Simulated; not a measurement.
# Single-point calculation, with input and output: GaAs

The run: single-point calculation of GaAs (F-43m, 2 atoms in the cell). Method and program: DFT PBE, scalar-relativistic, plane waves, PAW, no spin polarisation.

The structure derives from a Materials Project entry.

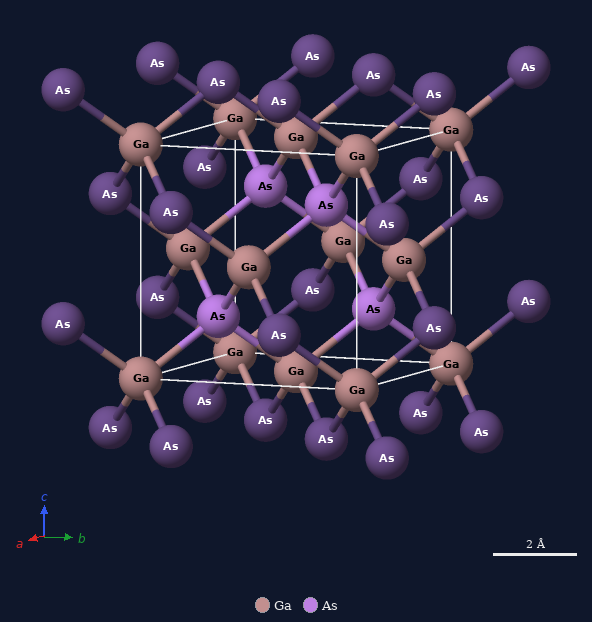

*The structure as given in the input (ball-and-stick view of the cell 4 times as large as that of the calculation, set on its symmetry axes, seen slightly off an axis; neighbours outside the cell are drawn fainter).*

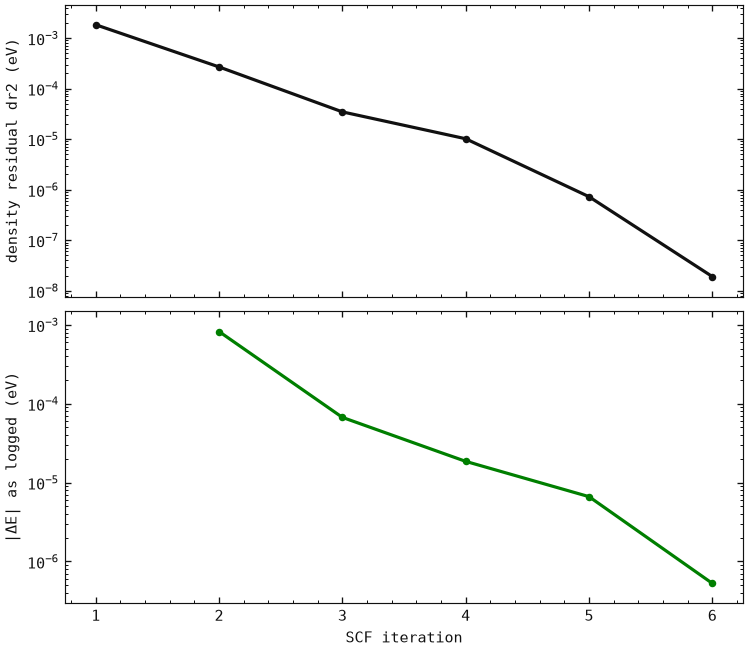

*Convergence of the self-consistent field: density residual dr2 and size of the energy change against the SCF iteration.*

The residual falls at every step.

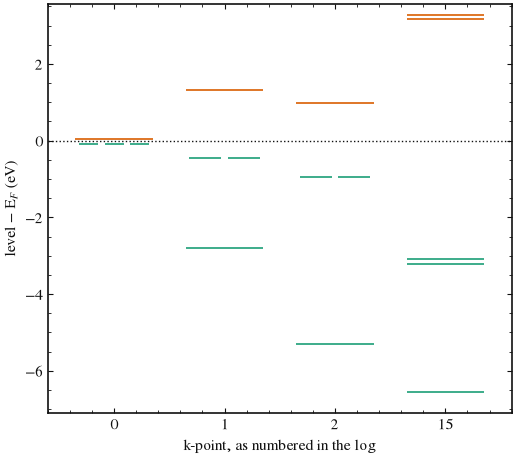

*Kohn–Sham levels near the Fermi level (dotted) at the few k-points that the log prints; levels within 0.02 eV of each other stand side by side.*

Among these points the highest filled and lowest empty levels are 0.14 eV apart, which is the gap on the mesh.

The input and output of the run follow.

Input
```yaml
crystal:
  lattice:
    - [0.0, 2.8750910496, 2.8750910496]
    - [2.8750910496, 0.0, 2.8750910496]
    - [2.8750910496, 2.8750910496, 0.0]
  atoms:
    - { symbol: Ga, position: [0.0, 0.0, 0.0] }
    - { symbol: As, position: [0.25, 0.25, 0.25] }
basis:
  ecutwfc: 420
kpoints:
  mp_grid: { grid: [6, 6, 6] }
hamiltonian:
  xc: pbe
scf:
  occupations: { method: gaussian, width: 0.1 }
output:
  forces: true
  stress: true
  eigenvalues: true
```

Run as:
```bash
dft run input.yaml --threads 8 --pin off --max-ram 16384MiB --backend cpu --events-out ev --progress --plain --runs-dir out
```

Output
```
Engine: dft, aarch64-unknown-linux-gnu
Pseudopotentials: kind: paw
Pseudopotential: Ga, paw, valence charge 13, recommended cutoff 420 eV (normal), Ga.paw
Pseudopotential: As, paw, valence charge 15, recommended cutoff 420 eV (normal), As.paw
Functional definition: PBE
  parameter kappa = 0.804
  parameter beta = 0.06672455060314922
  exchange = pbe_x(kappa = kappa, mu = beta*pi^2/3)
  correlation = pbe_c(beta = beta)
Crystal: 2 atoms, lattice volume = 47.532 Å³
Basis set: ecut = 420 eV, 941 PW (Γ), exchange–correlation on 60×60×60 points (8 copies of the dense FFT grid, shifted against one another)
Bands: 18, of which v1, the nominal top of the filled ones, is band 14 counted from 1 (13 counted from 0)
Symmetry: 24 space group operations
Space group: F-43m (ITA 216), of the structure as read, at distance tolerance 3.6e-5 Å
k-points: 16 of 216 (time reversal used)
Non-local potential: Ga, projectors of the file, l = 0: 2, l = 1: 2, l = 2: 3, l = 3: 1
Non-local potential: As, projectors of the file, l = 0: 2, l = 1: 2, l = 2: 3, l = 3: 1
PAW form: soft (Blöchl's): semilocal exchange-correlation on the pseudo side does not see the compensation charge
PAW one-centre angular grid: Ga, 590 points (default); XC on 64 Gauss nodes
PAW one-centre angular grid: As, 590 points (default); XC on 64 Gauss nodes
Initial density: superposition of atomic densities (neutral atoms: chi_scale 0, normalization atom), corrected by the library's trained network
Initial wavefunctions: pseudopotential atomic-orbital guess
Functional: x = pbe(κ = 0.804, μ = 0.2195149727645171), c = pbe(β = 0.06672455060314922)
SCF iter   1: F=—  HF=-8639.836334 eV  |F-HF|=—  |Δ(HF+E_count)|=         —  Δρ=1.54e-3  dr2=1.84e-3  ethr=1.77e-3  ⟨swp⟩=5.6  Hψ=1345  notcnv=0
preconditioner: auto → none  [insulator: Δε(μ)=0.132 eV  Ē_g=15.249 eV  σ=0.100 eV  W_gap=0.62  n_scr=14 (ndim 8)  ℏωp=22.9 eV  f_vac=0.105  D(μ)=0.11/eV (n_scr^D=0)  ε∞_Penn≈3.2]
SCF iter   2: F=—  HF=-8639.835510 eV  |F-HF|=—  |Δ(HF+E_count)|=   8.24e-4  Δρ=7.18e-4  dr2=2.69e-4  ethr=6.59e-6  ⟨swp⟩=2.0  Hψ=561  notcnv=0
SCF iter   3: F=—  HF=-8639.835443 eV  |F-HF|=—  |Δ(HF+E_count)|=   6.72e-5  Δρ=2.40e-4  dr2=3.47e-5  ethr=9.60e-7  ⟨swp⟩=2.0  Hψ=433  notcnv=0
SCF iter   4: F=—  HF=-8639.835461 eV  |F-HF|=—  |Δ(HF+E_count)|=   1.86e-5  Δρ=1.22e-4  dr2=1.02e-5  ethr=1.24e-7  ⟨swp⟩=2.9  Hψ=446  notcnv=0
SCF iter   5: F=—  HF=-8639.835468 eV  |F-HF|=—  |Δ(HF+E_count)|=   6.64e-6  Δρ=3.82e-5  dr2=7.28e-7  ethr=3.64e-8  ⟨swp⟩=2.0  Hψ=353  notcnv=0
SCF iter   6: F=-8639.835468 eV  HF=-8639.835468 eV  |F-HF|=1.18e-9  |Δ(HF+E_count)|=   5.28e-7  Δρ=4.93e-6  dr2=1.91e-8  ethr=3.57e-10  ⟨swp⟩=3.1  Hψ=1232  notcnv=0
SCF 1 converged in 6 iterations: F = -8639.835468 eV  dr2 = 1.91e-8
  greatest PAW one-centre occupation: 0.999 electrons in one spin orbital (limit 2), on the As atom at site 1 (counted from 0), in its partial waves of l = 2
SCF converged after 6 iterations
Free energy (F): -8639.835468 eV
Harris-Foulkes:  -8639.835468 eV  (|F-HF|=1.18e-9)
Internal energy: -8639.834938 eV  (E = F + TS)
E sigma→0 (E₀):  -8639.835203 eV
Entropy (-TS):   -0.000530 eV (-0.265 meV/atom)
Fermi energy:    7.614365 eV
--- Per-component energies (eV) ---
  E_band       = -327.960276
  E_kinetic    = 218.189595
  E_local      = -3989.321678  (includes V_loc(G=0)·N_el)
  E_nonlocal   = -245.671672
  E_hartree    = 2002.765162
  E_xc         = -147.773402
  E_vxc        = -136.557685  (∫ρ·V_xc dr)
  E_paw        = -3824.576909  (= ΣΔE_a)
  E_vpaw       = -180.131793  (= ΣTr[D̂ρ^β])
  E_aug_tail   = -0.000105  (compensation charges beyond the density's cutoff)
  E_ewald      = -2653.445930
  E_smearing   = -0.000530  (= −TS)
  E_closure    = -0.000000  (closes the sum)
  Σ components = -8639.835468   (vs F -8639.835468, Δ=0.00e0)
--- Forces (eV/Å), atoms counted from 1 ---
  atom   1  Ga     0.00000000     0.00000000     0.00000000
  atom   2  As    -0.00000000     0.00000000     0.00000000
  max |Σ_I F_I| component: 2.04e-16 eV/Å
--- Stress (GPa, compression-positive) ---
       -0.142413       0.000000      -0.000000
        0.000000      -0.142413       0.000000
       -0.000000       0.000000      -0.142413
  P = ⅓ Tr σ = -0.1424 GPa (-1.424 kbar)
--- Band table (eV; the first three rows and the last of 16) ---
  k-point 0: bands = ["-27.5543", "-27.5543", "-27.5543", "-27.5464", "-27.5464", "-7.1924", "-7.1924", "-7.1924", "-7.1255", "-7.1255", "-4.8563", "7.5190", "7.5190", "7.5190", "7.6586", "11.2368", "11.2368", "11.2368"]
  k-point 1: bands = ["-27.5543", "-27.5542", "-27.5542", "-27.5463", "-27.5463", "-7.2103", "-7.1874", "-7.1874", "-7.1256", "-7.1256", "-4.5594", "4.8162", "7.1671", "7.1671", "8.9438", "11.7515", "11.7515", "12.0484"]
  k-point 2: bands = ["-27.5542", "-27.5538", "-27.5538", "-27.5462", "-27.5462", "-7.2426", "-7.1791", "-7.1791", "-7.1241", "-7.1241", "-3.7983", "2.3133", "6.6551", "6.6551", "8.5885", "12.1766", "12.1766", "14.5127"]
  k-point 15: bands = ["-27.5545", "-27.5534", "-27.5529", "-27.5465", "-27.5458", "-7.2780", "-7.1621", "-7.1544", "-7.1376", "-7.1197", "-2.5360", "1.0537", "4.3954", "4.5387", "10.7945", "10.8768", "14.4292", "14.7508"]
```

Summary

- outcome: converged
- space group (tolerance 0.01 Å): F-43m (216)
- electrons treated: 28
- free energy: −8639.8355 eV
- Fermi energy: 7.614 eV
- gap on the k-point mesh: 0.14 eV
- pressure: −0.14 GPa
- largest force (length of the vector): under 0.001 eV/Å
- hardware: 8 threads of Arm Neoverse V1, 24 GiB of memory available, shared host
- peak memory: 0.36 GiB

Cost: the PBE single point behind this (2 atoms in its input) took 0.37 s (wall time) on 8 threads of Arm Neoverse V1. The machine was shared with other jobs. The program was a development build.
